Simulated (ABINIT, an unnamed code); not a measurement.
## NdAl: heat capacity C_V against temperature, fitted and tested on a withheld row

System: NdAl, 1 Nd and 1 Al in the cell, space group Pm-3m. Cell as run: a = 3.677, b = 3.677, c = 3.677 Å, angles 90.0, 90.0, 90.0°, 2 atoms.

Method: DFT PBEsol, scalar-relativistic, plane waves, PseudoDojo norm-conserving, 4f in core pseudopotentials (the lanthanide files made for PBE) (ABINIT 10.8.3). Settings shared by all rows: cutoff 22 Ha, 10×10×10 k-mesh, nonlocal form spherical harmonics, methfessel-paxton occupations, smearing width 0.01 Ha, 2×2×2 q-mesh, DOS mesh 12×12×12. The files freeze the 4f shell of Nd into the core, so its moment is left out. These are harmonic frequencies at zero temperature: anharmonic shifts and linewidths and thermal expansion are left out. Spin-orbit coupling is left out, which can matter for the heavy elements here. The 4f electrons are frozen in the core as for a trivalent ion, in files made for PBE, so their moments and any magnetic order are left out. The q mesh stands for a supercell only 7.4 Å across, so branches between the solved wavevectors are rough. The cutoff lies under the value recommended for these files.

Harmonic thermodynamic functions per atom, summed over the density of states scaled to three modes an atom; melting is ignored.

Computed values, one withheld:

```
temperature (K)  heat capacity C_V (J/mol-atom/K)
              0                              0.00
             50                              9.32
            100                             16.74
            200                             22.17
            300                             23.63
            400                             24.19
            500                                 ?
            600                             24.60
            700                             24.69
            800                             24.75
            900                             24.79
           1000                             24.82
```

What heat capacity C_V should the row at temperature = 500 K hold? Fit a suitable law to the other rows.

**Law.** At high temperature the harmonic heat capacity approaches 3R as C_V = 3R (1 − Θ²/20T² + b/T⁴), a parabola in 1/T², with Θ the second-moment Debye temperature. Only rows above 0.85 × 3R are used. In symbols, C_V = c0 + c1 w + c2 w², w = 10⁴/T², with heat capacity C_V in J/mol-atom/K.

**Fit.** Least squares on 8 rows gives c0 = 24.9417, c1 = -12.3748 and c2 = 5.1514.

```
temperature (K)         w  computed     fit  computed − fit
            200      0.25     22.17  22.170           0.000
            300   0.11111     23.63  23.630           0.000
            400    0.0625     24.19  24.188           0.002
            600  0.027778     24.60  24.602          -0.002
            700  0.020408     24.69  24.691          -0.001
            800  0.015625     24.75  24.750           0.000
            900  0.012346     24.79  24.790           0.000
           1000      0.01     24.82  24.818           0.002
```

The intercept, 24.94, stands against 3R = 24.94 J/(mol K). From the linear term, Θ = √(−20 × 10⁴ c1 / c0) = 315 K.

**Prediction.** At temperature = 500 K, w = 0.04, so the law predicts 24.455 J/mol-atom/K. The computed value is 24.45 J/mol-atom/K, within one unit of its last digit of the prediction. The row lies between fitted rows, so this is an interpolation. The miss is of the size of the rounding of the printed values.

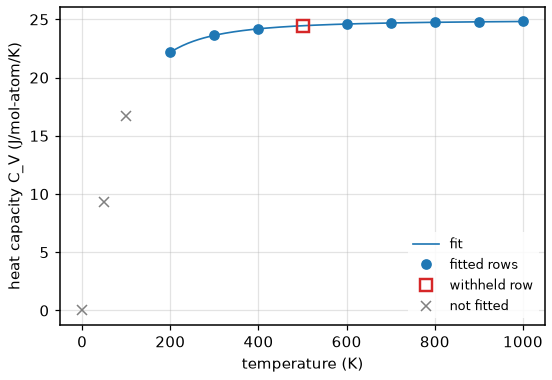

The rows, the fitted law and the withheld row.

Wall times in the study that this comes from, which may hold more runs than are used here (ABINIT, PBEsol, NdAl, 2 atoms, k-mesh 10×10×10, cutoff 22 Ha), on shared hosts:

| run | q-mesh | hardware | wall time |
| --- | --- | --- | --- |
| single point | – | 4 MPI ranks of Arm Neoverse V2 | 9.7 s |
| phonons by linear response | 2×2×2 | 4 MPI ranks of Arm Neoverse V2 | 10 min |
| phonon density of states | 2×2×2 | 1 thread of Arm Neoverse V2 | 0.57 s |

Each time is that of one step. Some steps read the files of earlier runs, which need not all be listed here.

[Host names and launcher messages were left out of these logs when they were recorded.]

[Logs are printed without paths, hosts, clocks, repeated set-up lines and the standing remarks that a program may print on its own settings, such as how far it seeks lower states.]

[Hosts, paths, dates, database ids (printed as entryN), source tags and the programs' standing remarks are cut or masked in the printed files.]
